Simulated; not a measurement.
# VO2F (Cc): F_O (site 1), q = 0

One charge state (0) of a antisite in VO2F (Cc), run in a cell of 64 host atoms with 1 O taken out and 1 F put in.

Calculated with an electronic-structure code; plane-wave PAW DFT, PBEsol; relaxation and single points of a defect supercell.

### 1. Starting point

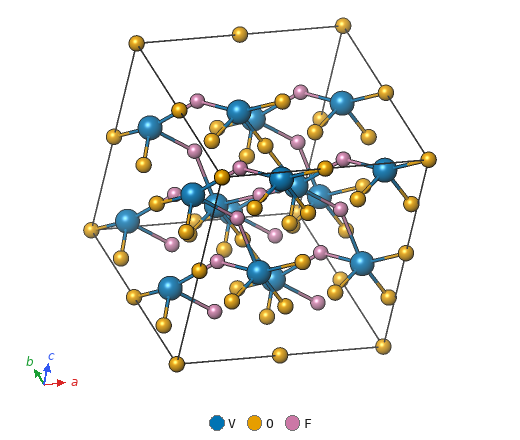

The starting structure, seen slightly off an axis (vanadium blue, oxygen orange, fluorine pink). Bonds to atoms that aren't drawn are left out. Some periodic images of atoms are drawn too.

The cell holds 64 atoms: 16 V, 31 O and 17 F. Cell: a = 10.492 Å, b = 10.492 Å, c = 10.358 Å, α = 119.4°, β = 119.4°, γ = 58.5°. It derives from VO2F (space group Cc). Nearest the centre at fractional (0.516, 0.495, 0.529): F30 at 0.00 Å, V42 at 1.69 Å, V17 at 1.85 Å, F32 at 2.58 Å, O45 at 2.59 Å, O36 at 2.60 Å, O44 at 2.60 Å, O19 at 2.63 Å.

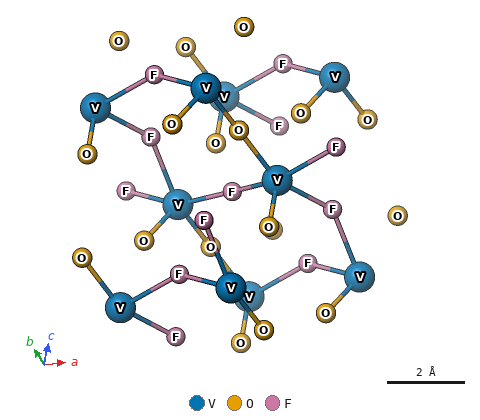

The atoms within 5 Å of the centre. Bonds to atoms that aren't drawn are left out.

Known beforehand: the electronic dielectric constant, principal values (4.32, 4.78, 6.43), and the static one, principal values (7.47, 17.42, 45.45), from a response run on this crystal (DFPT, PBEsol) at that run's own cell.

The cell's shortest repeat is 10.3 Å.

Spin is on, and the cell's moment is fixed at 1 μB.

### 2. Relaxing the atoms, PBEsol

Each atom starts 0.05 Å or so off its site in a random direction. Forces are taken at one point at (¼, ¼, ¼). The electron count is odd, so at least one spin is unpaired; this run locks the moment at 1 μB.

The input, q0_M1.relax/input.yaml:

```yaml
crystal:
  lattice:
    - [9.1549039, -5.12504429, -0.00491974]
    - [9.1549039, 5.12504429, -0.00491974]
    - [-5.82112496, 0.0, 8.56778155]
  atoms:
    - { symbol: V, position: [0.38322631, 0.11783034, 0.39806361] }
    - { symbol: V, position: [0.11783034, 0.38322631, 0.14806361] }
    - { symbol: O, position: [0.24473451, 0.04972783, 0.30481959] }
    - { symbol: O, position: [-0.00486438, 0.51556765, 0.27941629] }
    - { symbol: O, position: [0.04972783, 0.24473451, 0.05481959] }
    - { symbol: O, position: [0.51556765, -0.00486438, 0.02941629] }
    - { symbol: F, position: [0.27176588, 0.30079637, 0.33587651] }
    - { symbol: F, position: [0.30079637, 0.27176588, 0.08587651] }
    - { symbol: V, position: [0.38322631, 0.11783034, 0.89806361] }
    - { symbol: V, position: [0.11783034, 0.38322631, 0.64806361] }
    - { symbol: O, position: [0.24473451, 0.04972783, 0.80481959] }
    - { symbol: O, position: [-0.00486438, 0.51556765, 0.77941629] }
    - { symbol: O, position: [0.04972783, 0.24473451, 0.55481959] }
    - { symbol: O, position: [0.51556765, -0.00486438, 0.52941629] }
    - { symbol: F, position: [0.27176588, 0.30079637, 0.83587651] }
    - { symbol: F, position: [0.30079637, 0.27176588, 0.58587651] }
    - { symbol: V, position: [0.38322631, 0.61783034, 0.39806361] }
    - { symbol: V, position: [0.11783034, 0.88322631, 0.14806361] }
    - { symbol: O, position: [0.24473451, 0.54972783, 0.30481959] }
    - { symbol: O, position: [-0.00486438, 1.01556765, 0.27941629] }
    - { symbol: O, position: [0.04972783, 0.74473451, 0.05481959] }
    - { symbol: O, position: [0.51556765, 0.49513562, 0.02941629] }
    - { symbol: F, position: [0.27176588, 0.80079637, 0.33587651] }
    - { symbol: F, position: [0.30079637, 0.77176588, 0.08587651] }
    - { symbol: V, position: [0.38322631, 0.61783034, 0.89806361] }
    - { symbol: V, position: [0.11783034, 0.88322631, 0.64806361] }
    - { symbol: O, position: [0.24473451, 0.54972783, 0.80481959] }
    - { symbol: O, position: [-0.00486438, 1.01556765, 0.77941629] }
    - { symbol: O, position: [0.04972783, 0.74473451, 0.55481959] }
    - { symbol: F, position: [0.51556765, 0.49513562, 0.52941629] }
    - { symbol: F, position: [0.27176588, 0.80079637, 0.83587651] }
    - { symbol: F, position: [0.30079637, 0.77176588, 0.58587651] }
    - { symbol: V, position: [0.88322631, 0.11783034, 0.39806361] }
    - { symbol: V, position: [0.61783034, 0.38322631, 0.14806361] }
    - { symbol: O, position: [0.74473451, 0.04972783, 0.30481959] }
    - { symbol: O, position: [0.49513562, 0.51556765, 0.27941629] }
    - { symbol: O, position: [0.54972783, 0.24473451, 0.05481959] }
    - { symbol: O, position: [1.01556765, -0.00486438, 0.02941629] }
    - { symbol: F, position: [0.77176588, 0.30079637, 0.33587651] }
    - { symbol: F, position: [0.80079637, 0.27176588, 0.08587651] }
    - { symbol: V, position: [0.88322631, 0.11783034, 0.89806361] }
    - { symbol: V, position: [0.61783034, 0.38322631, 0.64806361] }
    - { symbol: O, position: [0.74473451, 0.04972783, 0.80481959] }
    - { symbol: O, position: [0.49513562, 0.51556765, 0.77941629] }
    - { symbol: O, position: [0.54972783, 0.24473451, 0.55481959] }
    - { symbol: O, position: [1.01556765, -0.00486438, 0.52941629] }
    - { symbol: F, position: [0.77176588, 0.30079637, 0.83587651] }
    - { symbol: F, position: [0.80079637, 0.27176588, 0.58587651] }
    - { symbol: V, position: [0.88322631, 0.61783034, 0.39806361] }
    - { symbol: V, position: [0.61783034, 0.88322631, 0.14806361] }
    - { symbol: O, position: [0.74473451, 0.54972783, 0.30481959] }
    - { symbol: O, position: [0.49513562, 1.01556765, 0.27941629] }
    - { symbol: O, position: [0.54972783, 0.74473451, 0.05481959] }
    - { symbol: O, position: [1.01556765, 0.49513562, 0.02941629] }
    - { symbol: F, position: [0.77176588, 0.80079637, 0.33587651] }
    - { symbol: F, position: [0.80079637, 0.77176588, 0.08587651] }
    - { symbol: V, position: [0.88322631, 0.61783034, 0.89806361] }
    - { symbol: V, position: [0.61783034, 0.88322631, 0.64806361] }
    - { symbol: O, position: [0.74473451, 0.54972783, 0.80481959] }
    - { symbol: O, position: [0.49513562, 1.01556765, 0.77941629] }
    - { symbol: O, position: [0.54972783, 0.74473451, 0.55481959] }
    - { symbol: O, position: [1.01556765, 0.49513562, 0.52941629] }
    - { symbol: F, position: [0.77176588, 0.80079637, 0.83587651] }
    - { symbol: F, position: [0.80079637, 0.77176588, 0.58587651] }
  host:
    repeats: [2, 2, 2]
    atoms:
      - { symbol: V, position: [0.76645262, 0.23566067, 0.79612723] }
      - { symbol: V, position: [0.23566067, 0.76645262, 0.29612723] }
      # ... 6 more atoms of the perfect host
basis:
  ecutwfc: 420
  xc_grid: 2
hamiltonian:
  xc: pbesol
kpoints:
  mp_grid: { grid: [1, 1, 1], shift: [0.25, 0.25, 0.25] }
magnetization:
  spin_polarized: true
  initial_magnetization: 1
  spin_locking: { lock_magnetization: hard }
scf:
  occupations: { method: fixed }
  max_iter: 80
output:
  forces: true
  charged_corrections:
    epsilon: [[5.36, 0.0, -1.05], [0.0, 4.78, 0.0], [-1.05, 0.0, 5.39]]
    static_epsilon: [[25.77, 0.0, -18.98], [0.0, 17.42, 0.0], [-18.98, 0.0, 27.15]]
    defect_position: [0.515568, 0.495136, 0.529416]
relax:
  f_tol: 0.02
  max_steps: 80
  random_displacement: { amplitude: 0.05, seed: 84 }
checkpoint:
  write: "../q0_M1.relax.run"
  compress: false
  write_wavefunctions: true
  write_every: 100000
```

Run with:

```sh
> dft run input.yaml --threads 4 --pin off --max-ram 7536MiB --backend cpu --events-out ev --progress --plain --runs-dir out
```

Numbers of over 12 decimals in the logs are rounded to 6 here.

Log:

```text
[... repeated set-up lines and file paths are left out, and long positions are rounded to six places ...]
Engine: dft, aarch64-unknown-linux-gnu
Pseudopotentials: kind: paw
Pseudopotential: V, paw, valence charge 13, recommended cutoff 420 eV (normal), V.paw
Pseudopotential: O, paw, valence charge 6, recommended cutoff 420 eV (normal), O.paw
Pseudopotential: F, paw, valence charge 7, recommended cutoff 420 eV (normal), F.paw
Functional definition: PBEsol
  exchange = pbesol_x
  correlation = pbesol_c
Crystal: 64 atoms, lattice volume = 803.695 Å³
Basis set: ecut = 420 eV, 15709 PW (Γ), exchange–correlation on 144×144×144 points (8 copies of the dense FFT grid, shifted against one another)
Bands: 321, of which v1, the nominal top of the filled ones, is band 257 counted from 1 (256 counted from 0)
Symmetry: 1 space group operations
k-points: 1
Non-local potential: V, projectors of the file, l = 0: 3, l = 1: 2, l = 2: 3, l = 3: 1
Non-local potential: O, projectors of the file, l = 0: 2, l = 1: 2, l = 2: 1
Non-local potential: F, projectors of the file, l = 0: 2, l = 1: 2, l = 2: 1
PAW form: soft (Blöchl's): semilocal exchange-correlation on the pseudo side does not see the compensation charge
PAW frozen core: V, regenerated for the run's functional, and the local potential with it (the file was generated under x = pbe(κ = 0.804, μ = 0.219515), c = pbe(β = 0.066725))
PAW frozen core: O, regenerated for the run's functional, and the local potential with it (the file was generated under x = pbe(κ = 0.804, μ = 0.219515), c = pbe(β = 0.066725))
PAW frozen core: F, regenerated for the run's functional, and the local potential with it (the file was generated under x = pbe(κ = 0.804, μ = 0.219515), c = pbe(β = 0.066725))
PAW one-centre angular grid: V, 590 points (default); XC on 64 Gauss nodes
PAW one-centre angular grid: O, 110 points (default); XC on 64 Gauss nodes
PAW one-centre angular grid: F, 110 points (default); XC on 64 Gauss nodes
Initial density: superposition of atomic densities (chi_scale 0.1, normalization cell, long waves kept (reshape's long-wave potential 0.39 eV rms))
Starting moments: Σ|m| = 1 μB on 64 of 64 sites
Initial wavefunctions: pseudopotential atomic-orbital guess
Functional: x = pbesol(κ = 0.804, μ = 0.123457), c = pbesol(β = 0.046)
SCF iter   1: F=—  HF=-77337.137199 eV  |F-HF|=—  |Δ(HF+E_count)|=         —  Δρ=2.38e-1 (↑2.38e-1 ↓2.38e-1)  dr2=2.48e3  dr2_m=2.91e-2  M=1.000 μB ∫|m|=1.017 μB  β_m=0.30  ethr=3.10e-3  ⟨swp⟩=4.0  Hψ=1802  notcnv=0  defer=106
preconditioner: auto → Resta (q_TF=auto, 2.532 Å⁻¹)  ε∞=7.9  [insulator: Δε(μ)=0.041 eV  Ē_g=9.810 eV  n_scr=210 (ndim 8)  ℏωp=25.7 eV  f_vac=0.096  ε∞_Penn≈7.9]
spin=Collinear: Resta preconditioning applied to the charge; magnetization (m = ρ↑ − ρ↓) channel mixes plain (no charge-response kernel on spin).
SCF iter   2: F=—  HF=-77260.290517 eV  |F-HF|=—  |Δ(HF+E_count)|=    7.68e1  Δρ=1.12e-1 (↑1.12e-1 ↓1.12e-1)  dr2=3.12e2  dr2_m=5.86e-1  M=1.000 μB ∫|m|=1.080 μB  β_m=0.27  ethr=3.10e-3  ⟨swp⟩=4.0  Hψ=1902  notcnv=0  defer=118
SCF iter   3: F=—  HF=-77205.242337 eV  |F-HF|=—  |Δ(HF+E_count)|=    5.50e1  Δρ=5.81e-2 (↑5.75e-2 ↓5.81e-2)  dr2=7.34e1  dr2_m=2.10e-1  M=1.000 μB ∫|m|=1.095 μB  β_m=0.43  ethr=3.10e-3  ⟨swp⟩=3.0  Hψ=1461  notcnv=0  defer=119
SCF iter   4: F=—  HF=-77189.882617 eV  |F-HF|=—  |Δ(HF+E_count)|=    1.54e1  Δρ=1.97e-2 (↑1.97e-2 ↓1.69e-2)  dr2=8.45e0  dr2_m=1.76e-1  M=1.000 μB ∫|m|=1.143 μB  β_m=0.52  ethr=3.10e-3  ⟨swp⟩=3.0  Hψ=1209  notcnv=0  defer=124
SCF iter   5: F=—  HF=-77189.989138 eV  |F-HF|=—  |Δ(HF+E_count)|=   1.07e-1  Δρ=2.27e-2 (↑2.27e-2 ↓1.51e-2)  dr2=1.44e1  dr2_m=2.44e-1  M=1.000 μB ∫|m|=1.169 μB  β_m=0.42  ethr=1.65e-3  ⟨swp⟩=2.5  Hψ=1178  notcnv=0  defer=123
SCF iter   6: F=—  HF=-77189.021985 eV  |F-HF|=—  |Δ(HF+E_count)|=   9.67e-1  Δρ=1.72e-2 (↑1.72e-2 ↓8.09e-3)  dr2=6.49e0  dr2_m=3.71e-1  M=1.000 μB ∫|m|=1.408 μB  β_m=0.51  ethr=1.65e-3  ⟨swp⟩=3.0  Hψ=1679  notcnv=0  defer=122
SCF iter   7: F=—  HF=-77189.112266 eV  |F-HF|=—  |Δ(HF+E_count)|=   9.03e-2  Δρ=1.35e-2 (↑1.35e-2 ↓8.14e-3)  dr2=4.36e0  dr2_m=1.31e-1  M=1.000 μB ∫|m|=1.326 μB  β_m=0.41  ethr=1.27e-3  ⟨swp⟩=3.0  Hψ=1175  notcnv=0  defer=122
SCF iter   8: F=—  HF=-77188.748020 eV  |F-HF|=—  |Δ(HF+E_count)|=   3.64e-1  Δρ=5.74e-3 (↑5.74e-3 ↓4.83e-3)  dr2=9.71e-1  dr2_m=2.79e-2  M=1.000 μB ∫|m|=1.346 μB  β_m=0.39  ethr=8.50e-4  ⟨swp⟩=2.5  Hψ=758  notcnv=0  defer=122
SCF iter   9: F=—  HF=-77188.691508 eV  |F-HF|=—  |Δ(HF+E_count)|=   5.65e-2  Δρ=5.61e-3 (↑5.61e-3 ↓2.61e-3)  dr2=5.66e-1  dr2_m=4.56e-2  M=1.000 μB ∫|m|=1.396 μB  β_m=0.59  ethr=1.89e-4  ⟨swp⟩=2.5  Hψ=746  notcnv=0  defer=125
SCF iter  10: F=—  HF=-77188.716028 eV  |F-HF|=—  |Δ(HF+E_count)|=   2.45e-2  Δρ=3.87e-3 (↑3.87e-3 ↓2.84e-3)  dr2=4.59e-1  dr2_m=6.74e-3  M=1.000 μB ∫|m|=1.403 μB  β_m=0.48  ethr=1.10e-4  ⟨swp⟩=2.5  Hψ=955  notcnv=0  defer=125
SCF iter  11: F=—  HF=-77188.695822 eV  |F-HF|=—  |Δ(HF+E_count)|=   2.02e-2  Δρ=1.58e-3 (↑1.58e-3 ↓1.05e-3)  dr2=5.04e-2  dr2_m=5.13e-3  M=1.000 μB ∫|m|=1.413 μB  β_m=0.49  ethr=8.95e-5  ⟨swp⟩=2.5  Hψ=749  notcnv=0  defer=125
[...]
relax step   1: F+E_penalty+E_count = -77188.71681909 eV  Δ(F+E_penalty+E_count) = +0.000e0 eV  max|allowed force component| = 3.397e0 eV/Å  Δτ_max = 0.0000 Å  (22 SCF iters, dr2 threshold 1.00e-5 eV, accepted)
[...]
relax step   2: F+E_penalty+E_count = -77190.08454931 eV  Δ(F+E_penalty+E_count) = -1.368e0 eV  max|allowed force component| = 1.673e0 eV/Å  Δτ_max = 0.0655 Å  (9 SCF iters, dr2 threshold 1.00e-4 eV, accepted)
relax step   3: F+E_penalty+E_count = -77190.41525981 eV  Δ(F+E_penalty+E_count) = -3.307e-1 eV  max|allowed force component| = 8.109e-1 eV/Å  Δτ_max = 0.2000 Å  (12 SCF iters, dr2 threshold 1.00e-4 eV, accepted)
relax step   4: F+E_penalty+E_count = -77190.74076241 eV  Δ(F+E_penalty+E_count) = -3.255e-1 eV  max|allowed force component| = 2.675e-1 eV/Å  Δτ_max = 0.2000 Å  (12 SCF iters, dr2 threshold 1.00e-4 eV, accepted)
relax step   5: F+E_penalty+E_count = -77190.75258501 eV  Δ(F+E_penalty+E_count) = -1.182e-2 eV  max|allowed force component| = 3.431e-1 eV/Å  Δτ_max = 0.2000 Å  (13 SCF iters, dr2 threshold 7.79e-6 eV, accepted)
relax step   6: F+E_penalty+E_count = -77190.75943631 eV  Δ(F+E_penalty+E_count) = -6.851e-3 eV  max|allowed force component| = 2.964e-1 eV/Å  Δτ_max = 0.2000 Å  (12 SCF iters, dr2 threshold 1.28e-5 eV, accepted)
relax step   7: F+E_penalty+E_count = -77190.75301253 eV  Δ(F+E_penalty+E_count) = +6.424e-3 eV  max|allowed force component| = 3.000e-1 eV/Å  Δτ_max = 0.2000 Å  (12 SCF iters, dr2 threshold 6.55e-5 eV, rejected (line search))
relax step   8: F+E_penalty+E_count = -77190.81062380 eV  Δ(F+E_penalty+E_count) = -5.119e-2 eV  max|allowed force component| = 5.854e-2 eV/Å  Δτ_max = 0.1000 Å  (17 SCF iters, accepted)
[...]
relax step   9: F+E_penalty+E_count = -77190.81221837 eV  Δ(F+E_penalty+E_count) = -1.595e-3 eV  max|allowed force component| = 1.688e-2 eV/Å  Δτ_max = 0.0187 Å  (12 SCF iters, accepted)
NSCF: frozen V_eff on 1 k-points
the band table was solved once a step of the walk had ended and its energy, with any forces and stress, was formed, with the checks that follow a solve (2412 applications of the Hamiltonian). They found nothing against the state; [...]
SCF converged after 12 iterations
Stability checked in part: among states of this total moment the steps that led to this state did not find it unstable. No probe was made; neither looks for a lower state of another moment (fixed_total_moment; see scf.lower_state_search)
Magnetization: 1.0000 μB (257.0000 up, 256.0000 down)
Absolute magnetization: 1.5342 μB (∫|ρ↑−ρ↓|, with the PAW one-centre terms)
Spin contamination: 0.0083 ħ² per cell (⟨S²⟩ above its minimum at these occupations)
Per-site moments (μB) at R_I (Å): [(0.000206761, 0.662873), (0.000183364, 0.663683), (-0.000437395, 0.662873), [... 61 left out ...]
Free energy (F): -77190.812218 eV
Harris-Foulkes:  -77190.812218 eV  (|F-HF|=8.63e-8)
Internal energy: -77190.812218 eV  (E = F + TS)
E sigma→0 (E₀):  -77190.812218 eV
Fermi energy:    5.015950 (↑ 5.015950, ↓ 3.544180) eV
--- Per-component energies (eV) ---
  E_band       = -6397.450839
  E_kinetic    = 14244.304081
  E_local      = -50726.309730  (includes V_loc(G=0)·N_el)
  E_nonlocal   = 1951.935404
  E_hartree    = 20313.730669
  E_xc         = -5633.267168
  E_vxc        = -7213.755221  (∫ρ·V_xc dr)
  E_paw        = -25332.193488  (= ΣΔE_a)
  E_vpaw       = -5281.200044  (= ΣTr[D̂ρ^β])
  E_aug_tail   = 0.114313  (compensation charges beyond the density's cutoff)
  E_ewald      = -32013.336614
  E_core_change = 4.210316  (= ΣΔE_core)
  E_smearing   = -0.000000  (= −TS)
  E_closure    = -0.000000  (closes the sum)
  Σ components = -77190.812218   (vs F -77190.812218, Δ=0.00e0)
--- Forces (eV/Å), atoms counted from 1 ---
  atom   1  V      0.00286894     0.00169382    -0.01280499
  atom   2  V      0.00668161    -0.00391749     0.00168126
  [... 14 atoms left out ...]
  atom  17  V      0.00147579    -0.01179772     0.01147201
  [... 1 atom left out ...]
  atom  19  O     -0.00346145    -0.00397303     0.00386743
  [... 10 atoms left out ...]
  atom  30  F      0.00517704    -0.00932438     0.00289837
  [... 1 atom left out ...]
  atom  32  F      0.00414640     0.00426624     0.00155734
  [... 3 atoms left out ...]
  atom  36  O      0.00096409     0.00826621    -0.00583565
  [... 5 atoms left out ...]
  atom  42  V      0.01092568     0.00787025    -0.00119200
  [... 1 atom left out ...]
  atom  44  O      0.00261311    -0.00112659    -0.00962033
  atom  45  O      0.01059925     0.00443858     0.00266089
  [... 2 atoms left out ...]
  atom  48  F     -0.00820600     0.00699329     0.00274166
  [... 12 atoms left out ...]
  atom  61  O      0.00246124     0.00159837     0.00358303
  [... 3 atoms left out ...]
  max |Σ_I F_I| component: 3.98e-5 eV/Å
--- Band table (eV) ---
  k-point 0 ↑: bands = ["-60.5663", "-60.5368", "-60.3883", "-60.3860", [... 313 left out ...] "9.0598", "9.1310", "9.4425", "9.5897"]
  k-point 0 ↓: bands = ["-60.4042", "-60.3879", "-60.3856", "-60.3844", [... 313 left out ...] "9.0943", "9.1676", "9.4819", "9.6217"]
--- Relaxed structure (9 steps of the walk, 8 accepted, 0 SCFs on fresh bases) ---
  F+E_penalty+E_count = -77190.81221837 eV   max|allowed force component| = 1.688e-2 eV/Å
  atoms:
    - { symbol: V, position: [0.380690, 0.118606, 0.395877] }
    - { symbol: V, position: [0.117235, 0.381921, 0.145958] }
    [... 14 atoms left out ...]
    - { symbol: V, position: [0.380003, 0.625178, 0.397465] }
    [... 1 atom left out ...]
    - { symbol: O, position: [0.245404, 0.552674, 0.303468] }
    [... 10 atoms left out ...]
    - { symbol: F, position: [0.511962, 0.500274, 0.532946] }
    [... 1 atom left out ...]
    - { symbol: F, position: [0.294221, 0.777377, 0.574340] }
    [... 3 atoms left out ...]
    - { symbol: O, position: [0.499106, 0.515278, 0.284737] }
    [... 5 atoms left out ...]
    - { symbol: V, position: [0.624251, 0.379934, 0.670062] }
    [... 1 atom left out ...]
    - { symbol: O, position: [0.504524, 0.507491, 0.784750] }
    - { symbol: O, position: [0.552559, 0.244894, 0.560908] }
    [... 2 atoms left out ...]
    - { symbol: F, position: [0.788849, 0.283219, 0.573754] }
    [... 12 atoms left out ...]
    - { symbol: O, position: [0.551112, 0.744473, 0.558835] }
    [... 3 atoms left out ...]
```

Wall time 6.2 min (4 threads of Arm Neoverse V1, shared host); peak memory 3 GiB; 24 min of CPU time.

Relaxation path:

```
step  energy less that of the first step (eV)  largest force component (eV/Å)
   1                                   0.0000                          3.3968
   2                                  -1.3677                          1.6730
   3                                  -1.6984                          0.8109
   4                                  -2.0239                          0.2675
   5                                  -2.0358                          0.3431
   6                                  -2.0426                          0.2964
   7                                  -2.0362                          0.3000
   8                                  -2.0938                          0.0585
   9                                  -2.0954                          0.0169
```

Relaxation step 7 was tried and not accepted.

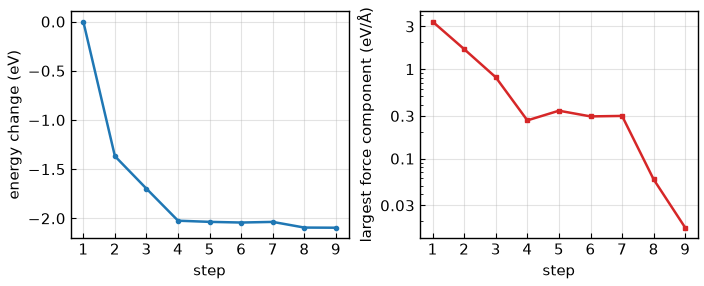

Energy and largest force along the relaxation.

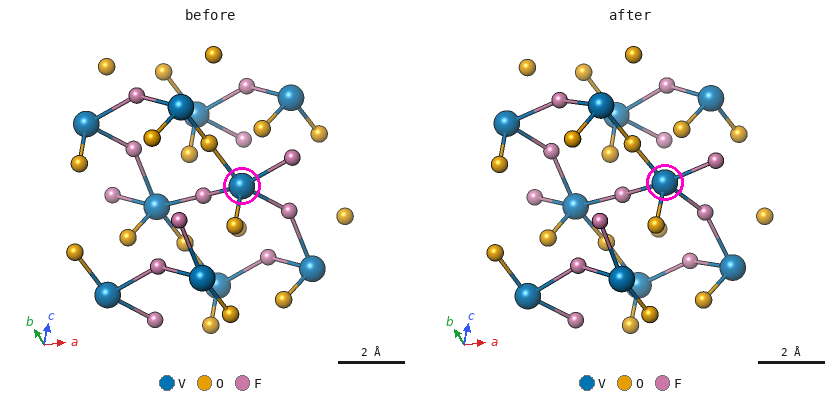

Before and after: the atoms that start within 5 Å of the centre. V42, which moves most, is ringed if it is among them. Bonds to atoms that aren't drawn are left out.

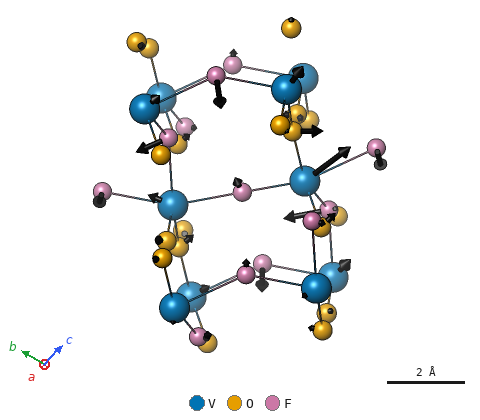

Displacements in the relaxation from the typed sites near the centre, exaggerated, the mean shift taken out; the longest in the cell stands for 0.22 Å. Bonds to atoms that aren't drawn are left out.

The atoms that moved most (Å, from the sites as typed, ahead of the random displacement, the mean shift of all atoms taken out):

```
atom      dx      dy      dz  length
 V42  -0.099  -0.052   0.187   0.218
 F47   0.112  -0.116  -0.075   0.177
 F31   0.067  -0.113  -0.111   0.172
 F48   0.066   0.118  -0.105   0.171
 F40   0.059   0.084  -0.123   0.161
 F24   0.042   0.101  -0.097   0.146
 F39   0.061  -0.078  -0.101   0.141
 F23   0.101  -0.061  -0.062   0.133
```

The largest force component ends at 0.0169 eV/Å, within the tolerance of 0.02 eV/Å. The energy fell by 2.10 eV, counted from the randomly displaced start.

Neighbours of F30 at the end:

```
atom  distance (Å)
 V42         1.887
 V17         1.899
 F48         2.574
 F32         2.579
 O36         2.586
 O44         2.610
 O45         2.625
 O19         2.631
 O61         2.669
 O59         2.690
```

(Continued in part 2 of 2.)

[Logs are printed without paths, hosts, clocks, repeated set-up lines and the standing remarks that a program may print on its own settings, such as how far it seeks lower states.]

[Hosts, paths, dates, database ids (printed as entryN), source tags and the programs' standing remarks are cut or masked in the printed files.]

[A defect's name tells the site on which it was built; relaxed atoms can leave that site.]

[For some hosts the program warned that the k-mesh of the response run may be too coarse for force constants and the static dielectric constant; such warnings are not shown here.]
